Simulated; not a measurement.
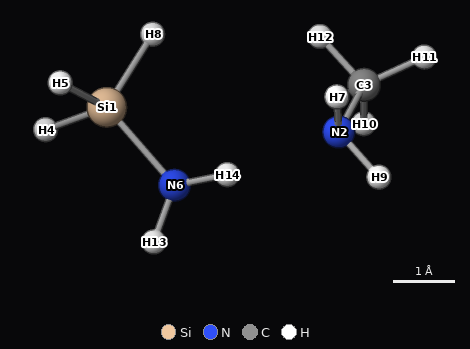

*The structure as given in the input (ball-and-stick view, seen at a tilt; atoms are numbered from 1 in the order of the input).*

**Single-point calculation of CH10N2Si**

System: CH10N2Si.
Method: RKS PBE0-D4/def2-TZVPP.

The geometry is the product side of a reaction. The reaction was set up to form Si1–H8 and N2–H7 and to break Si1–N2 and H7–H8 (atoms counted from 1 in the order of the input); sticks are drawn by distance alone. The geometry comes from this level: PBE0-D4/def2-TZVP.

**What the program printed**
```
Functional definition: PBE0
  name "PBE0"
  cite "Adamo & Barone, J. Chem. Phys. 110, 6158 (1999) doi:10.1063/1.478522"
  cite "Perdew, Burke & Ernzerhof, Phys. Rev. Lett. 77, 3865 (1996) doi:10.1103/PhysRevLett.77.3865"
  parent pbe
  parameter a = 0.25
  parameter kappa = 0.804
  parameter beta = 0.06672455060314922
  exchange = (1 - a)*pbe_x(kappa = kappa, mu = beta*pi^2/3) + a*exact_x
  correlation = pbe_c(beta = beta)
1371 factors; their error is unknown
mean field evaluation 1: about -12040.3093 eV, gradient 7.7e1 eV
mean field evaluation 2: about -12028.2769 eV, gradient 1.0e2 eV
mean field evaluation 4: about -12051.7744 eV, gradient 4.9e0 eV
mean field evaluation 8: about -12051.8238 eV, gradient 7.4e-2 eV
mean field evaluation 16: about -12051.8387 eV, gradient 8.1e-5 eV
mean field -12051.83874477 eV, -442.8969048405 hartree, gradient 8.1e-5 eV, S^2 0.000000; 0 other end points of the search recorded, 0 dependent functions left out
reference -12051.83878113 eV, -442.8969061767 hartree; 22, 22 occupied and 253, 253 virtual orbitals, 1371 factors
Total energy: -12052.01582231 eV, -442.9034123201 hartree
```

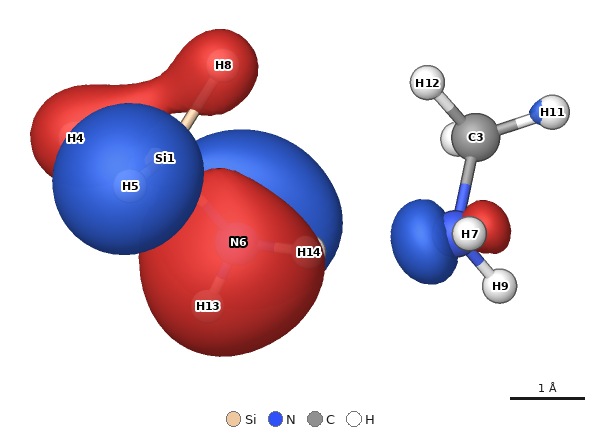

*One frontier orbital at ±0.08 Å⁻³ᐟ² (blue and red are the two phases), seen face on.*

The HOMO, at −6.86 eV.

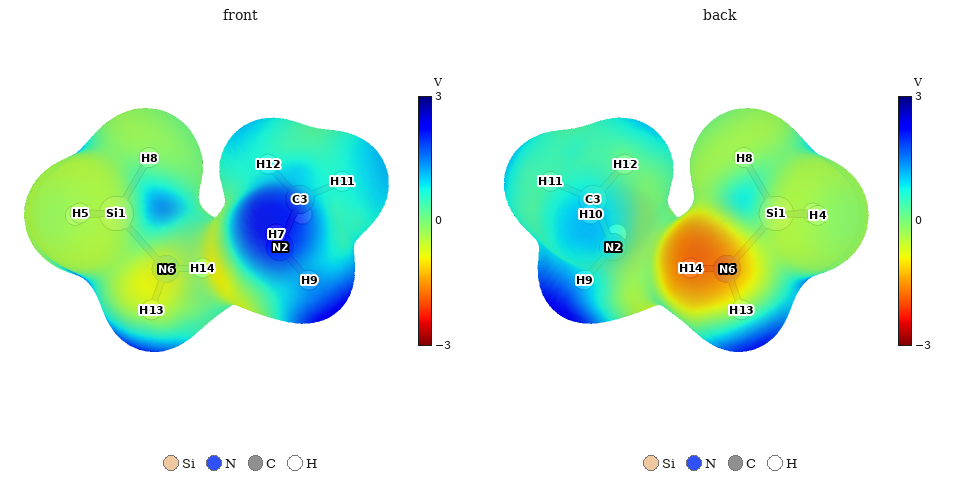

*The molecular electrostatic potential painted on the density surface at 0.004 e/bohr³, seen at a tilt and from behind; the colour scale runs from red (negative) to blue (positive).*

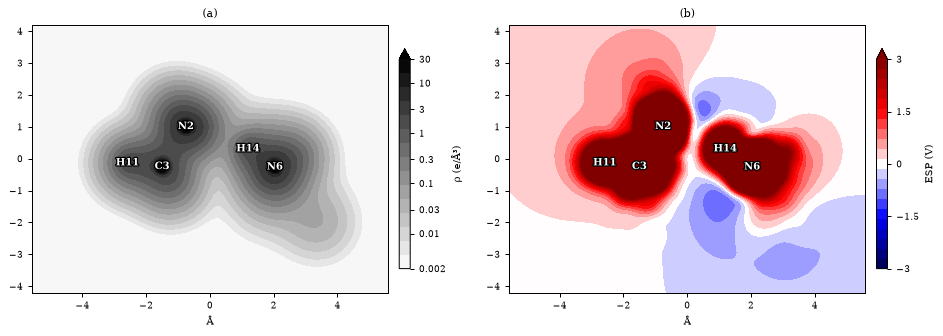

*(a) total electron density; (b) molecular electrostatic potential on the plane of atoms N2, C3 and H11.*

The section cuts through N, C and H sites. N2···H14 (2.07 Å): ρ is about 0.33 e/Å³ halfway, with its minimum of 0.17 e/Å³ about 1.3 Å from N (a closed-shell contact with the geometry of a hydrogen bond). C–N (1.46 Å): ρ is about 1.9 e/Å³ halfway. N–H (1.02 Å): ρ at the midpoint is about 2.9 e/Å³, with its minimum of 2.2 e/Å³ about 0.8 Å from N. C–H (1.10 Å): ρ is about 2 e/Å³ halfway.

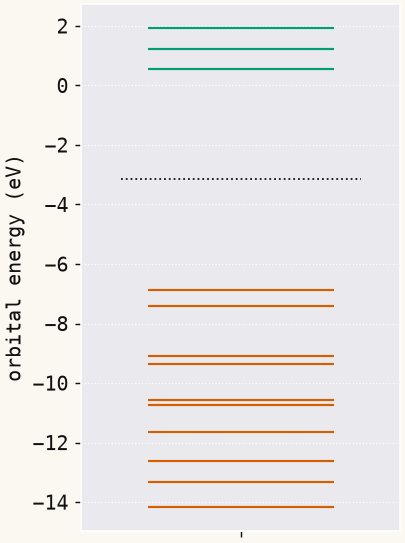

*Orbital energies near the frontier; the dotted line parts filled from empty levels, and levels within 0.02 eV of each other stand side by side.*

Highest filled −6.86 eV, lowest empty 0.57 eV, 7.43 eV apart.

The run was set up as follows.

**The input**
```yaml
crystal:
  periodic: [false, false, false]
  atoms:
    - {symbol: Si, position_ang: [0.221658, 1.474796, 1.804395]}
    - {symbol: N, position_ang: [0.094681, -1.533969, -0.930161]}
    - {symbol: C, position_ang: [0.154687, -0.508244, -1.963435]}
    - {symbol: H, position_ang: [-0.488335, 2.623509, 2.430176]}
    - {symbol: H, position_ang: [1.253474, 1.024344, 2.791272]}
    - {symbol: N, position_ang: [-0.923210, 0.306490, 1.302609]}
    - {symbol: H, position_ang: [1.005093, -1.952151, -0.786111]}
    - {symbol: H, position_ang: [0.961760, 1.940032, 0.599173]}
    - {symbol: H, position_ang: [-0.530646, -2.281273, -1.203975]}
    - {symbol: H, position_ang: [-0.831096, -0.053380, -2.075471]}
    - {symbol: H, position_ang: [0.482563, -0.867771, -2.947201]}
    - {symbol: H, position_ang: [0.836065, 0.283300, -1.646055]}
    - {symbol: H, position_ang: [-1.613808, -0.022759, 1.957676]}
    - {symbol: H, position_ang: [-0.622685, -0.433021, 0.667209]}
basis:
  gaussian: {orbitals: def2-TZVPP}
hamiltonian: {xc: pbe0, dispersion: d4}
output: {orbitals: {seedname: orbitals}}
```

Launch command:
```bash
dft run in.yaml --threads 8 --pin off --events-out ev --progress --plain --max-ram 19148MiB
```

**Key numbers**

| quantity | value |
| --- | --- |
| outcome | converged |
| total energy | −12052.0158 eV |
| mean-field energy | −12051.8388 eV |
| dispersion energy | −0.1770 eV |
| SCF solution under orbital rotations | stable |
| HOMO | −6.86 eV |
| LUMO | 0.57 eV |
| hardware | 8 threads of Arm Neoverse V2, 23 GiB of memory available, shared host |
| wall time | 1.4 s (CPU time 9 s) |
| peak memory | 0.63 GiB |
